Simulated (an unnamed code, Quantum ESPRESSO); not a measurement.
## LiF: band edges in two programs

Aim: do two plane-wave programs agree on the gap, masses and deformation potentials of LiF?

Main program and level: Quantum ESPRESSO 7.5 and the unnamed code; DFT LDA, scalar-relativistic, plane waves, PseudoDojo stringent norm-conserving pseudopotentials, in the first sound run; inputs show where later runs differ.

**1. Set-up**

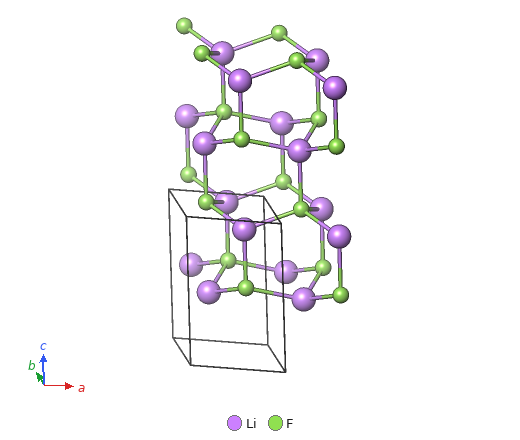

The starting structure, seen slightly off an axis (lithium purple, fluorine green). 2×2×2 cells are drawn.

**2. Ground state, Quantum ESPRESSO**

The self-consistent density of the unstrained cell, on which its band runs build.

File scf.in:

```
&CONTROL
  calculation = 'scf'
  prefix      = 'x'
  outdir      = './tmp'
  pseudo_dir  = './pseudo'
  tprnfor     = .true.
  tstress     = .true.
/
&SYSTEM
  ibrav       = 0
  nat         = 4
  ntyp        = 2
  ecutwfc     = 96.0
  occupations = 'fixed'
  nbnd        = 12
/
&ELECTRONS
  conv_thr         = 1.0d-12
  mixing_beta      = 0.7
  electron_maxstep = 100
/
ATOMIC_SPECIES
 Li      6.9400  Li.upf
 F      18.9984  F.upf
CELL_PARAMETERS angstrom
     3.028926639    0.000000000    0.000000000
    -1.514463319    2.623127416    0.000000000
     0.000000000    0.000000000    4.648956486
ATOMIC_POSITIONS crystal
 Li     0.333333333   0.666666667   0.384222858
 Li     0.666666667   0.333333333   0.884222858
 F      0.333333333   0.666666667   0.990775142
 F      0.666666667   0.333333333   0.490775142
K_POINTS automatic
 9 9 4 0 0 0
```

The run is started by

```bash
$ OMP_NUM_THREADS=1 mpirun -n 4 pw.x -nk 4 -in scf.in > scf.out
```

The program printed:

```text
Program PWSCF v.7.5

     This program is part of the open-source Quantum ESPRESSO suite
     for quantum simulation of materials; please cite
         "P. Giannozzi et al., J. Phys.:Condens. Matter 21 395502 (2009);
         "P. Giannozzi et al., J. Phys.:Condens. Matter 29 465901 (2017);
         "P. Giannozzi et al., J. Chem. Phys. 152 154105 (2020);
     in publications or presentations arising from this work. More details at

     Message from routine setup:
     using ibrav=0 with symmetry is DISCOURAGED, use correct ibrav instead

     G-vector sticks info
     --------------------
     sticks:   dense  smooth     PW     G-vecs:    dense   smooth      PW
     Sum         859     859    253                31657    31657    5093

     Using Slab Decomposition

     bravais-lattice index     =            0
     lattice parameter (alat)  =       5.7238  a.u.
     unit-cell volume          =     249.2644 (a.u.)^3
     number of atoms/cell      =            4
     number of atomic types    =            2
     number of electrons       =        20.00
     number of Kohn-Sham states=           12
     kinetic-energy cutoff     =      96.0000  Ry
     charge density cutoff     =     384.0000  Ry
     scf convergence threshold =      1.0E-12
     mixing beta               =       0.7000
     number of iterations used =            8  plain     mixing
     Exchange-correlation= SLA  PW   NOGX NOGC
                           (   1   4   0   0   0   0   0)

     celldm(1)=   5.723842  celldm(2)=   0.000000  celldm(3)=   0.000000
     celldm(4)=   0.000000  celldm(5)=   0.000000  celldm(6)=   0.000000

     crystal axes: (cart. coord. in units of alat)
               a(1) = (   1.000000   0.000000   0.000000 )
               a(2) = (  -0.500000   0.866025   0.000000 )
               a(3) = (   0.000000   0.000000   1.534853 )

     reciprocal axes: (cart. coord. in units 2 pi/alat)
               b(1) = (  1.000000  0.577350 -0.000000 )
               b(2) = (  0.000000  1.154701  0.000000 )
               b(3) = (  0.000000 -0.000000  0.651528 )

     PseudoPot. # 1 for Li read from file:
     ./pseudo/Li.upf
     Pseudo is Norm-conserving, Zval =  3.0
     Using radial grid of 1944 points,  4 beta functions with:
                l(1) =   0
                l(2) =   0
                l(3) =   1
                l(4) =   1

     PseudoPot. # 2 for F  read from file:
     ./pseudo/F.upf
     Pseudo is Norm-conserving + core correction, Zval =  7.0
     Using radial grid of  824 points,  5 beta functions with:
                l(1) =   0
                l(2) =   0
                l(3) =   1
                l(4) =   1
                l(5) =   2

     atomic species   valence    mass     pseudopotential
     Li                3.00     6.94000     Li( 1.00)
     F                 7.00    18.99840     F ( 1.00)

     12 Sym. Ops. (no inversion) found ( 6 have fractional translation)

   Cartesian axes

     site n.     atom                  positions (alat units)
         1        Li     tau(   1) = (  -0.0000000   0.5773503   0.5897255  )
         2        Li     tau(   2) = (   0.5000000   0.2886751   1.3571519  )
         3        F      tau(   3) = (  -0.0000000   0.5773503   1.5206940  )
         4        F      tau(   4) = (   0.5000000   0.2886751   0.7532676  )

     number of k points=    36
                       cart. coord. in units 2pi/alat
        k(    1) = (   0.0000000   0.0000000   0.0000000), wk =   0.0061728
        k(    2) = (   0.0000000   0.0000000   0.1628821), wk =   0.0123457
        k(    3) = (   0.0000000   0.0000000  -0.3257641), wk =   0.0061728
        k(    4) = (   0.0000000   0.1283001   0.0000000), wk =   0.0370370
        k(    5) = (   0.0000000   0.1283001   0.1628821), wk =   0.0740741
        k(    6) = (   0.0000000   0.1283001  -0.3257641), wk =   0.0370370
        k(    7) = (   0.0000000   0.2566001   0.0000000), wk =   0.0370370
        k(    8) = (   0.0000000   0.2566001   0.1628821), wk =   0.0740741
        k(    9) = (   0.0000000   0.2566001  -0.3257641), wk =   0.0370370
        k(   10) = (   0.0000000   0.3849002   0.0000000), wk =   0.0370370
        k(   11) = (   0.0000000   0.3849002   0.1628821), wk =   0.0740741
        k(   12) = (   0.0000000   0.3849002  -0.3257641), wk =   0.0370370
        k(   13) = (   0.0000000   0.5132002   0.0000000), wk =   0.0370370
        k(   14) = (   0.0000000   0.5132002   0.1628821), wk =   0.0740741
        k(   15) = (   0.0000000   0.5132002  -0.3257641), wk =   0.0370370
        k(   16) = (   0.1111111   0.1924501   0.0000000), wk =   0.0370370
[...]
k(   29) = (   0.2222222   0.3849002   0.1628821), wk =   0.0740741
        k(   30) = (   0.2222222   0.3849002  -0.3257641), wk =   0.0370370
        k(   31) = (   0.2222222   0.5132002   0.0000000), wk =   0.0740741
        k(   32) = (   0.2222222   0.5132002   0.1628821), wk =   0.1481481
        k(   33) = (   0.2222222   0.5132002  -0.3257641), wk =   0.0740741
        k(   34) = (   0.3333333   0.5773503   0.0000000), wk =   0.0123457
        k(   35) = (   0.3333333   0.5773503   0.1628821), wk =   0.0246914
        k(   36) = (   0.3333333   0.5773503  -0.3257641), wk =   0.0123457

     Dense  grid:    31657 G-vectors     FFT dimensions: (  36,  36,  60)

     Initial potential from superposition of free atoms

     starting charge      19.9907, renormalised to      20.0000
     Starting wfcs are   12 randomized atomic wfcs

     per-process dynamical memory:    26.8 Mb

     Self-consistent Calculation

     iteration #  1     ecut=    96.00 Ry     beta= 0.70
     Davidson diagonalization with overlap
     ethr =  1.00E-02,  avg # of iterations =  4.9

     total energy              =    -127.57084252 Ry
     estimated scf accuracy    <       0.31777697 Ry

     iteration #  2     ecut=    96.00 Ry     beta= 0.70
     Davidson diagonalization with overlap
     ethr =  1.59E-03,  avg # of iterations =  2.2

     total energy              =    -127.66203805 Ry
     estimated scf accuracy    <       0.22046636 Ry

     iteration #  3     ecut=    96.00 Ry     beta= 0.70
     Davidson diagonalization with overlap
     ethr =  1.10E-03,  avg # of iterations =  2.1

     total energy              =    -127.70506927 Ry
     estimated scf accuracy    <       0.00147808 Ry

     iteration #  4     ecut=    96.00 Ry     beta= 0.70
     Davidson diagonalization with overlap
     ethr =  7.39E-06,  avg # of iterations =  2.8

     total energy              =    -127.70512602 Ry
     estimated scf accuracy    <       0.00033287 Ry

     iteration #  5     ecut=    96.00 Ry     beta= 0.70
     Davidson diagonalization with overlap
     ethr =  1.66E-06,  avg # of iterations =  2.2

     total energy              =    -127.70519498 Ry
     estimated scf accuracy    <       0.00000150 Ry

     iteration #  6     ecut=    96.00 Ry     beta= 0.70
     Davidson diagonalization with overlap
     ethr =  7.50E-09,  avg # of iterations =  1.4

     total energy              =    -127.70519506 Ry
     estimated scf accuracy    <       0.00000011 Ry

     iteration #  7     ecut=    96.00 Ry     beta= 0.70
     Davidson diagonalization with overlap
     ethr =  5.75E-10,  avg # of iterations =  2.0

     total energy              =    -127.70519509 Ry
     estimated scf accuracy    <       0.00000001 Ry

     iteration #  8     ecut=    96.00 Ry     beta= 0.70
     Davidson diagonalization with overlap
     ethr =  5.81E-11,  avg # of iterations =  2.0

     total energy              =    -127.70519509 Ry
     estimated scf accuracy    <          5.3E-10 Ry

     iteration #  9     ecut=    96.00 Ry     beta= 0.70
     Davidson diagonalization with overlap
     ethr =  2.63E-12,  avg # of iterations =  2.0

     End of self-consistent calculation

          k = 0.0000 0.0000 0.0000 (  3945 PWs)   bands (ev):

   -39.9153 -39.8464 -19.9193 -19.6177  -3.3184  -1.4238  -1.4238  -1.0323
    -1.0323  -0.7883   7.0847  11.4986

          k = 0.0000 0.0000 0.1629 (  3951 PWs)   bands (ev):

   -39.9052 -39.8565 -19.8798 -19.6670  -2.9736  -1.3669  -1.3669  -1.1934
    -1.0900  -1.0900   7.5743  10.4873

          k = 0.0000 0.0000-0.3258 (  3940 PWs)   bands (ev):

   -39.8808 -39.8808 -19.7783 -19.7783  -2.1121  -2.1121  -1.2288  -1.2288
    -1.2288  -1.2288   8.8499   8.8499

          k = 0.0000 0.1283 0.0000 (  3963 PWs)   bands (ev):

   -39.9094 -39.8443 -19.9030 -19.6172  -3.2486  -1.5597  -1.5070  -1.2153
    -1.0534  -0.8312   7.3782  11.6486

          k = 0.0000 0.1283 0.1629 (  3951 PWs)   bands (ev):

   -39.8998 -39.8538 -19.8656 -19.6639  -2.9293  -1.5090  -1.4417  -1.3990
    -1.1210  -1.0480   7.8103  10.5984

          k = 0.0000 0.1283-0.3258 (  3934 PWs)   bands (ev):

   -39.8767 -39.8767 -19.7694 -19.7694  -2.1536  -2.1536  -1.3041  -1.3041
    -1.2825  -1.2825   8.9928   8.9928

          k = 0.0000 0.2566 0.0000 (  3947 PWs)   bands (ev):

   -39.8938 -39.8393 -19.8584 -19.6183  -3.0692  -1.9503  -1.6982  -1.5661
    -1.1204  -0.9588   8.1514  11.9772

          k = 0.0000 0.2566 0.1629 (  3951 PWs)   bands (ev):

   -39.8858 -39.8473 -19.8272 -19.6577  -2.8362  -1.9393  -1.6529  -1.6166
    -1.2081  -1.0854   8.4450  10.8558

          k = 0.0000 0.2566-0.3258 (  3948 PWs)   bands (ev):

   -39.8665 -39.8665 -19.7465 -19.7465  -2.3220  -2.3220  -1.4208  -1.4208
    -1.4154  -1.4154   9.3778   9.3778

          k = 0.0000 0.3849 0.0000 (  3960 PWs)   bands (ev):

   -39.8746 -39.8353 -19.7982 -19.6275  -2.9553  -2.2715  -1.8950  -1.8690
    -1.2080  -1.1633   9.1752  12.1771

          k = 0.0000 0.3849 0.1629 (  3955 PWs)   bands (ev):

   -39.8688 -39.8410 -19.7766 -19.6560  -2.8625  -2.2951  -1.8326  -1.7993
    -1.3138  -1.1881   9.2993  11.0705

          k = 0.0000 0.3849-0.3258 (  3948 PWs)   bands (ev):

   -39.8548 -39.8548 -19.7197 -19.7197  -2.5976  -2.5976  -1.5616  -1.5616
    -1.4516  -1.4516   9.8765   9.8765

          k = 0.0000 0.5132 0.0000 (  3960 PWs)   bands (ev):

   -39.8598 -39.8348 -19.7456 -19.6460  -3.0886  -2.2035  -2.0152  -2.0147
    -1.3862  -1.2682  10.1553  11.7033

          k = 0.0000 0.5132 0.1629 (  3956 PWs)   bands (ev):

   -39.8560 -39.8384 -19.7340 -19.6636  -3.0313  -2.4303  -1.9119  -1.8161
    -1.3842  -1.3084  10.1235  10.9608

          k = 0.0000 0.5132-0.3258 (  3952 PWs)   bands (ev):

   -39.8472 -39.8472 -19.7018 -19.7018  -2.8016  -2.8016  -1.6544  -1.6544
    -1.4378  -1.4378  10.2657  10.2657

          k = 0.1111 0.1925 0.0000 (  3951 PWs)   bands (ev):

   -39.8986 -39.8407 -19.8725 -19.6174  -3.1191  -1.8428  -1.6940  -1.3669
    -1.1469  -0.9160   7.9138  11.8828

          k = 0.1111 0.1925 0.1629 (  3937 PWs)   bands (ev):

[...]
k = 0.1111 0.1925-0.3258 (  3940 PWs)   bands (ev):

[...]
k = 0.1111 0.3208 0.0000 (  3954 PWs)   bands (ev):

[...]
k = 0.1111 0.3208 0.1629 (  3955 PWs)   bands (ev):

[...]
k = 0.1111 0.3208-0.3258 (  3954 PWs)   bands (ev):

[...]
k = 0.1111 0.4491 0.0000 (  3956 PWs)   bands (ev):

[...]
k = 0.1111 0.4491 0.1629 (  3966 PWs)   bands (ev):

[...]
k = 0.1111 0.4491-0.3258 (  3962 PWs)   bands (ev):

[...]
k = 0.1111 0.5774 0.0000 (  3969 PWs)   bands (ev):

[...]
k = 0.1111 0.5774 0.1629 (  3969 PWs)   bands (ev):

[...]
k = 0.1111 0.5774-0.3258 (  3972 PWs)   bands (ev):

[...]
k = 0.2222 0.3849 0.0000 (  3979 PWs)   bands (ev):

[...]
k = 0.2222 0.3849 0.1629 (  3981 PWs)   bands (ev):

   -39.8605 -39.8389 -19.7510 -19.6568  -2.7391  -2.6426  -1.8553  -1.8320
    -1.5022  -1.1697   9.9039  11.3994

          k = 0.2222 0.3849-0.3258 (  3956 PWs)   bands (ev):

   -39.8497 -39.8497 -19.7071 -19.7071  -2.6040  -2.6040  -1.9559  -1.9559
    -1.2717  -1.2717  10.3689  10.3689

          k = 0.2222 0.5132 0.0000 (  3964 PWs)   bands (ev):

   -39.8517 -39.8363 -19.7190 -19.6549  -3.1327  -2.3991  -2.0230  -1.7753
    -1.5931  -1.3801  10.7578  12.2693

          k = 0.2222 0.5132 0.1629 (  3970 PWs)   bands (ev):

   -39.8493 -39.8385 -19.7125 -19.6672  -3.0005  -2.4490  -2.1662  -1.8851
    -1.4645  -1.2526  10.7972  11.6858

          k = 0.2222 0.5132-0.3258 (  3980 PWs)   bands (ev):

   -39.8438 -39.8438 -19.6927 -19.6927  -2.6905  -2.6905  -2.1375  -2.1375
    -1.2372  -1.2372  11.0289  11.0289

          k = 0.3333 0.5774 0.0000 (  3957 PWs)   bands (ev):

   -39.8420 -39.8420 -19.6818 -19.6818  -3.2249  -2.1499  -2.1499  -1.9591
    -1.4995  -1.4995  11.1975  12.5379

          k = 0.3333 0.5774 0.1629 (  3969 PWs)   bands (ev):

   -39.8419 -39.8419 -19.6846 -19.6846  -3.0584  -2.2466  -2.2466  -2.1662
    -1.3408  -1.3408  11.3235  12.2076

          k = 0.3333 0.5774-0.3258 (  3978 PWs)   bands (ev):

   -39.8418 -39.8418 -19.6874 -19.6874  -2.6323  -2.6323  -2.3172  -2.3172
    -1.2068  -1.2068  11.6851  11.6851

     highest occupied, lowest unoccupied level (ev):    -0.7883    7.0847

!    total energy              =    -127.70519509 Ry
     estimated scf accuracy    <          6.3E-13 Ry

     The total energy is the sum of the following terms:
     one-electron contribution =     -61.91705853 Ry
     hartree contribution      =      38.15404097 Ry
     xc contribution           =     -28.47739280 Ry
     ewald contribution        =     -75.46478473 Ry

     convergence has been achieved in   9 iterations

     Forces acting on atoms (cartesian axes, Ry/au):

     atom    1 type  1   force =     0.00000000    0.00000000    0.00000366
     atom    2 type  1   force =    -0.00000000   -0.00000000    0.00000366
     atom    3 type  2   force =     0.00000000    0.00000000   -0.00000366
     atom    4 type  2   force =     0.00000000   -0.00000000   -0.00000366

     Total force =     0.000007     Total SCF correction =     0.000000

     Computing stress (Cartesian axis) and pressure

          total   stress  (Ry/bohr**3)                   (kbar)     P=       -0.19
  -0.00000115   0.00000000   0.00000000           -0.17        0.00        0.00
   0.00000000  -0.00000115   0.00000000            0.00       -0.17        0.00
   0.00000000   0.00000000  -0.00000148            0.00        0.00       -0.22

     Writing all to output data dir ./tmp/x.save/ :
     XML data file, charge density, pseudopotentials, collected wavefunctions

   JOB DONE.
```

The job ended after 7.2 s (4 MPI ranks of Arm Neoverse V1, shared host; peak memory 0.08 GiB; 28 s of CPU time).

A gap read on the k-mesh alone can miss the band edges.

Numbers from this step:

| Item | Value |
| --- | --- |
| free energy | -1737.5177 eV |
| energy per atom | -434.3794 eV |
| volume per atom | 9.234 Å³ |
| pressure | -0.01867 GPa |
| gap on the ground-state mesh | 7.873 eV |

At this level the gap is 7.87 eV on the k-mesh of the self-consistent run, which can miss the band edges.

(Part 1 of 4 ends here.)

[Launcher and loader lines and one remark on files are left out of these logs.]

[Logs are printed without paths, hosts, clocks, repeated set-up lines and the standing remarks that a program may print on its own settings, such as how far it seeks lower states.]

[Hosts, paths, dates, database ids (printed as entryN), source tags and the programs' standing remarks are cut or masked in the printed files.]
